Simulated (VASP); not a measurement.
# Workfunction calculation, with input and output: C (part 1 of 2)

The run: workfunction calculation of C (slab, 12 atoms in the cell). Method and program: Kohn-Sham DFT of a periodic cell, LDA, VASP PAW LDA potentials, recommended, no spin polarisation (VASP 6.6.1).

The structure derives from an entry of the Crystallography Open Database.

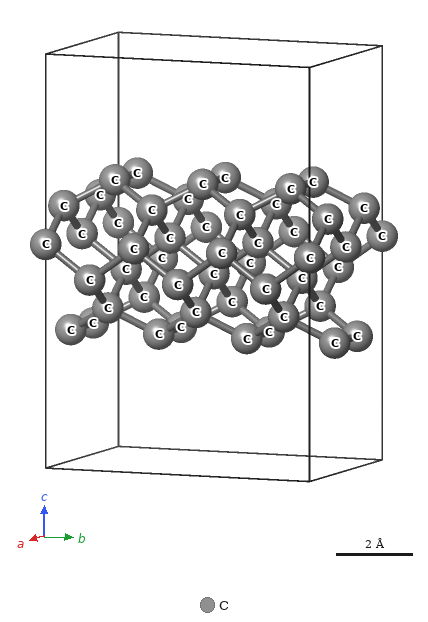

*The structure as given in the input (ball-and-stick view of the 1 × 3 repeat of the cell, with the vacuum cut short, seen slightly off an axis).*

Near neighbours in the crystal (not all of them lie inside the picture): C has 3 C at 1.52 to 1.56 Å; C has 4 C at 1.52 to 1.54 Å.

INCAR:
```
ALGO = Normal ; DIPOL = 0.5 0.5 0.500
EDIFF = 1E-6 ; ENCUT = 300
GGA = CA ; IDIPOL = 3
ISIF = 2 ; ISMEAR = 0
KPAR = 2 ; LASPH = True
LCHARG = True ; LDIPOL = True
LREAL = False ; LVACPOTAV = True
LVHAR = True ; LWAVE = False
NELM = 60 ; PREC = Accurate
SIGMA = 0.05
```

KPOINTS:
```
k-points
0
Gamma
  4 6 1
```

POSCAR:
```
C
1.0
    5.0441320810      0.0000000000      0.0000000000
    0.0000000000      2.5220660410      0.0000000000
    0.0000000000      0.0000000000     14.0584250015
C
12
Direct
    0.3450000000      1.0000000000      0.3556586175
    0.2500000000      0.5000000000      0.4048593637
    0.0000000000      0.5000000000      0.4682864546
    0.0000000000      0.0000000000      0.5317135454
    0.2500000000      0.0000000000      0.5951406363
    0.3450000000      0.5000000000      0.6443413825
    0.6550000000      1.0000000000      0.3556586175
    0.7500000000      0.5000000000      0.4048593637
    0.5000000000      0.5000000000      0.4682864546
    0.5000000000      0.0000000000      0.5317135454
    0.7500000000      0.0000000000      0.5951406363
    0.6550000000      0.5000000000      0.6443413825
```

Run as:
```bash
cat potpaw_LDA.64/C/POTCAR > POTCAR
mpirun -np 2 vasp_std > vasp.out
```

OSZICAR:
```
N       E                     dE             d eps       ncg     rms          rms(c)
DAV:   1     0.216275288873E+03    0.21628E+03   -0.17624E+04   816   0.884E+02
DAV:   2    -0.927679316342E+02   -0.30904E+03   -0.29519E+03  1004   0.258E+02
DAV:   3    -0.115387780088E+03   -0.22620E+02   -0.22245E+02   928   0.764E+01
DAV:   4    -0.115992436652E+03   -0.60466E+00   -0.60352E+00  1096   0.127E+01
DAV:   5    -0.116003936726E+03   -0.11500E-01   -0.11496E-01  1009   0.167E+00    0.130E+01
DAV:   6    -0.112278345959E+03    0.37256E+01   -0.37424E+00   898   0.107E+01    0.723E+00
DAV:   7    -0.111291147679E+03    0.98720E+00   -0.31942E+00   953   0.891E+00    0.219E+00
DAV:   8    -0.111285914363E+03    0.52333E-02   -0.38672E-01   915   0.415E+00    0.117E+00
DAV:   9    -0.111267287481E+03    0.18627E-01   -0.21350E-01   914   0.313E+00    0.808E-01
DAV:  10    -0.111253115674E+03    0.14172E-01   -0.31119E-02   950   0.116E+00    0.199E-01
DAV:  11    -0.111252701375E+03    0.41430E-03   -0.57135E-03   977   0.439E-01    0.617E-02
DAV:  12    -0.111252935302E+03   -0.23393E-03   -0.10978E-03   971   0.183E-01    0.606E-02
DAV:  13    -0.111253061378E+03   -0.12608E-03   -0.30580E-04   871   0.988E-02    0.490E-02
DAV:  14    -0.111253534814E+03   -0.47344E-03   -0.63255E-04   849   0.108E-01    0.283E-02
DAV:  15    -0.111253776373E+03   -0.24156E-03   -0.68050E-05   935   0.391E-02    0.208E-02
DAV:  16    -0.111254047046E+03   -0.27067E-03   -0.35537E-05   849   0.223E-02    0.111E-02
DAV:  17    -0.111254062832E+03   -0.15786E-04   -0.95560E-06   898   0.184E-02    0.370E-03
DAV:  18    -0.111254104293E+03   -0.41461E-04   -0.57123E-06   699   0.116E-02    0.235E-03
DAV:  19    -0.111254109162E+03   -0.48686E-05   -0.71337E-07   668   0.480E-03    0.111E-03
DAV:  20    -0.111254112087E+03   -0.29255E-05   -0.46426E-07   609   0.277E-03    0.406E-04
DAV:  21    -0.111254112105E+03   -0.18239E-07   -0.40136E-08   582   0.124E-03
   1 F= -.11125411E+03 E0= -.11125066E+03  d E =-.690730E-02
```

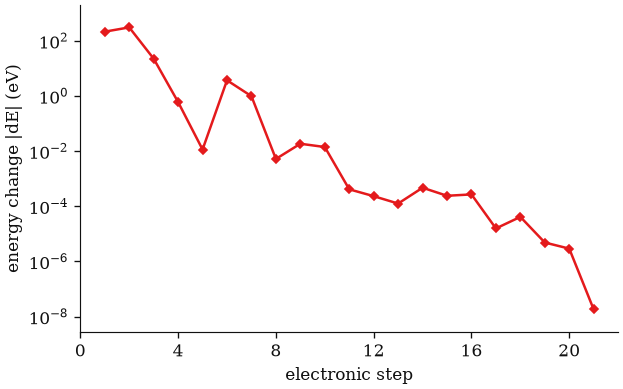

*Convergence of the self-consistent field: energy change |dE| against the electronic step.*

It takes 21 electronic steps. The density is held fixed in the first few steps, and dE rises again when its update begins.

Parts of OUTCAR:
```
EDIFF = 1E-6
   ENCUT = 300
   GGA = CA
   ISIF = 2
   ISMEAR = 0
   LASPH = True
   LREAL = False
   NELM = 60
   PREC = Accurate

 ion  position               nearest neighbor table
   1  0.345  0.000  0.356-   2 1.52   2 1.52   7 1.56
   2  0.250  0.500  0.405-   1 1.52   1 1.52   9 1.54   3 1.54
   3  0.000  0.500  0.468-   4 1.54   4 1.54   8 1.54   2 1.54
   4  0.000  0.000  0.532-   3 1.54   3 1.54  11 1.54   5 1.54
   5  0.250  0.000  0.595-   6 1.52   6 1.52  10 1.54   4 1.54
   6  0.345  0.500  0.644-   5 1.52   5 1.52  12 1.56
   7  0.655  0.000  0.356-   8 1.52   8 1.52   1 1.56
   8  0.750  0.500  0.405-   7 1.52   7 1.52   9 1.54   3 1.54
   9  0.500  0.500  0.468-  10 1.54  10 1.54   2 1.54   8 1.54
  10  0.500  0.000  0.532-   9 1.54   9 1.54  11 1.54   5 1.54
  11  0.750  0.000  0.595-  12 1.52  12 1.52   4 1.54  10 1.54
  12  0.655  0.500  0.644-  11 1.52  11 1.52   6 1.56

  LATTYP: Found a simple orthorhombic cell.
 ALAT       =     2.5220660410
 B/A-ratio  =     1.9999999996
 C/A-ratio  =     5.5741700546

  Lattice vectors:

 A1 = (   0.0000000000,  -2.5220660410,   0.0000000000)
 A2 = (   5.0441320810,   0.0000000000,   0.0000000000)
 A3 = (   0.0000000000,   0.0000000000,  14.0584250015)

Analysis of symmetry for initial positions (statically):
=====================================================================
 Subroutine PRICEL returns:
 Original cell was already a primitive cell.

 Routine SETGRP: Setting up the symmetry group for a
 simple orthorhombic supercell.

 Subroutine GETGRP returns: Found  8 space group operations
 (whereof  4 operations were pure point group operations)
 out of a pool of  8 trial point group operations.

The static configuration has the point symmetry C_2v.
 The point group associated with its full space group is D_2h.

Analysis of symmetry for dynamics (positions and initial velocities):
=====================================================================
 Subroutine PRICEL returns:
 Original cell was already a primitive cell.

 Routine SETGRP: Setting up the symmetry group for a
 simple orthorhombic supercell.

 Subroutine GETGRP returns: Found  8 space group operations
 (whereof  4 operations were pure point group operations)
 out of a pool of  8 trial point group operations.

The dynamic configuration has the point symmetry C_2v.
 The point group associated with its full space group is D_2h.

 Subroutine INISYM returns: Found  8 space group operations
 (whereof  4 operations are pure point group operations),
 and found     1 'primitive' translations

----------------------------------------------------------------------------------------

                                     Primitive cell

  volume of cell :     178.8461

  direct lattice vectors                    reciprocal lattice vectors
     5.044132081  0.000000000  0.000000000     0.198250162  0.000000000  0.000000000
     0.000000000  2.522066041  0.000000000     0.000000000  0.396500323  0.000000000
     0.000000000  0.000000000 14.058425001     0.000000000  0.000000000  0.071131723

  length of vectors
     5.044132081  2.522066041 14.058425001     0.198250162  0.396500323  0.071131723

  position of ions in fractional coordinates (direct lattice)
     0.345000000  0.000000000  0.355658617
     0.250000000  0.500000000  0.404859364
     0.000000000  0.500000000  0.468286455
     0.000000000  0.000000000  0.531713545
     0.250000000  0.000000000  0.595140636
     0.345000000  0.500000000  0.644341383
     0.655000000  0.000000000  0.355658617
     0.750000000  0.500000000  0.404859364
     0.500000000  0.500000000  0.468286455
     0.500000000  0.000000000  0.531713545
     0.750000000  0.000000000  0.595140636
     0.655000000  0.500000000  0.644341383

  ion indices of the primitive-cell ions
   primitive index   ion index
                 1           1
                 2           2
                 3           3
                 4           4
                 5           5
                 6           6
                 7           7
                 8           8
                 9           9
                10          10
                11          11
                12          12

----------------------------------------------------------------------------------------

 KPOINTS: k-points

Automatic generation of k-mesh.
 Grid dimensions read from file:
 generate k-points for:    4    6    1

 Generating k-lattice:

  Cartesian coordinates                     Fractional coordinates (reciprocal lattice)
     0.049562540  0.000000000  0.000000000     0.250000000  0.000000000  0.000000000
     0.000000000  0.066083387  0.000000000     0.000000000  0.166666667  0.000000000
     0.000000000  0.000000000  0.071131723     0.000000000  0.000000000  1.000000000

  Length of vectors
     0.049562540  0.066083387  0.071131723

  Shift w.r.t. Gamma in fractional coordinates (k-lattice)
     0.000000000  0.000000000  0.000000000

 Subroutine IBZKPT returns following result:
 ===========================================

 Found     12 irreducible k-points:

 Following reciprocal coordinates:
            Coordinates               Weight
  0.000000  0.000000  0.000000      1.000000
  0.250000  0.000000  0.000000      2.000000
  0.500000  0.000000  0.000000      1.000000
  0.000000  0.166667  0.000000      2.000000
  0.250000  0.166667  0.000000      4.000000
  0.500000  0.166667  0.000000      2.000000
  0.000000  0.333333  0.000000      2.000000
  0.250000  0.333333  0.000000      4.000000
  0.500000  0.333333  0.000000      2.000000
  0.000000  0.500000  0.000000      1.000000
  0.250000  0.500000  0.000000      2.000000
  0.500000  0.500000  0.000000      1.000000
   k-points           NKPTS =     12   k-points in BZ     NKDIM =     12   number of bands    NBANDS=     31
   number of dos      NEDOS =    301   number of ions     NIONS =     12
   total plane-waves  NPLWV =  31360
   dimension x,y,z NGX =    28 NGY =   14 NGZ =   80
   dimension x,y,z NGXF=    56 NGYF=   28 NGZF=  160
   ions per type =              12
   NGX,Y,Z   is equivalent  to a cutoff of   9.23,  9.23,  9.46 a.u.
   NGXF,Y,Z  is equivalent  to a cutoff of  18.46, 18.46, 18.92 a.u.
 SYSTEM =  unknown system
   PREC   = accura    normal or accurate (medium, high low for compatibility)
   ISTART =      0    job   : 0-new  1-cont  2-samecut
   ICHARG =      2    charge: 1-file 2-atom 10-const
   ISPIN  =      1    spin polarized calculation?
   LNONCOLLINEAR =      F non collinear calculations
   LSORBIT =      F    spin-orbit coupling
   LASPH  =      T    aspherical Exc in radial PAW
   ENCUT  =  300.0 eV  22.05 Ry    4.70 a.u.   7.12  3.56 19.85*2*pi/ulx,y,z
   NELM   =     60;   NELMIN=  2; NELMDL= -5     # of ELM steps
   EDIFF  = 0.1E-05   stopping-criterion for ELM
   LREAL  =      F    real-space projection
   EDIFFG = 0.1E-04   stopping-criterion for IOM
   NSW    =      0    number of steps for IOM
   IBRION =     -1    ionic relax: 0-MD 1-quasi-New 2-CG
   NFREE  =      0    steps in history (QN), initial steepest desc. (CG)
   ISIF   =      2    stress and relaxation
   ISYM   =      2    0-nonsym 1-usesym 2-fastsym
   POTIM  = 0.5000    time-step for ionic-motion
   TEBEG  =    0.0;   TEEND  =   0.0 temperature during run
   PSTRESS=    0.0 pullay stress
   NELECT =      48.0000    total number of electrons
   NUPDOWN=      -1.0000    fix difference up-down
   EMIN   =  10.00;   EMAX   =-10.00  energy-range for DOS
   EFERMI =   0.00;   METHOD = LEGACY
   ISMEAR =     0;   SIGMA  =   0.05  broadening in eV -4-tet -1-fermi 0-gaus
   EFERMI_NEDOS =   21; number of points for ismear=-14 and -15
   IALGO  =     38    algorithm
   IMIX   =      4    mixing-type and parameters
     AMIX     =   0.40;   BMIX     =  1.00
     AMIX_MAG =   1.60;   BMIX_MAG =  1.00
  volume/ion in A,a.u.               =      14.90       100.58
  Fermi-wavevector in a.u.,A,eV,Ry     =   1.055995  1.995542 15.172216  1.115126
  Thomas-Fermi vector in A             =   2.191215
   LORBIT       =      0    0 simple, 1 ext, 2 COOP (PROOUT), +10 PAW based schemes
   GGA     = CA    functional components
   LHFCALC =     F    Hartree Fock is set to
   AEXX    =    0.0000 exact exchange contribution
   IVDW    =     0    specifies the selected vdW correction
   LEPSILON=     F    determine dielectric tensor
   LRPA    =     F    only Hartree local field effects (RPA)
 non-spin polarized calculation
 Gauss-broadening in eV      SIGMA  =   0.05
  energy-cutoff  :      300.00
  volume of cell :      178.85
 maximum number of plane-waves:      2146
   NGX = 15   NGY =  7   NGZ = 39

 dipolmoment           0.000000      0.000000     -0.000000 electrons x Angstroem

 number of electron      47.9999947 magnetization

 dipolmoment           0.000000      0.000000      0.000000 electrons x Angstroem

 Free energy of the ion-electron system (eV)
  ---------------------------------------------------
  ext. energy  EPLUGINS =         0.00000000
  ---------------------------------------------------
  free energy    TOTEN  =      -111.25411211 eV

  energy without entropy =     -111.24720480  energy(sigma->0) =     -111.25065845

 E-fermi :   0.7055     XC(G=0):  -6.5238     alpha+bet : -6.8396
```

Run time: the VASP run behind this took 16 s (wall time) on 2 MPI ranks of Intel Xeon Platinum 8488C (Sapphire Rapids). The host was shared with other jobs.
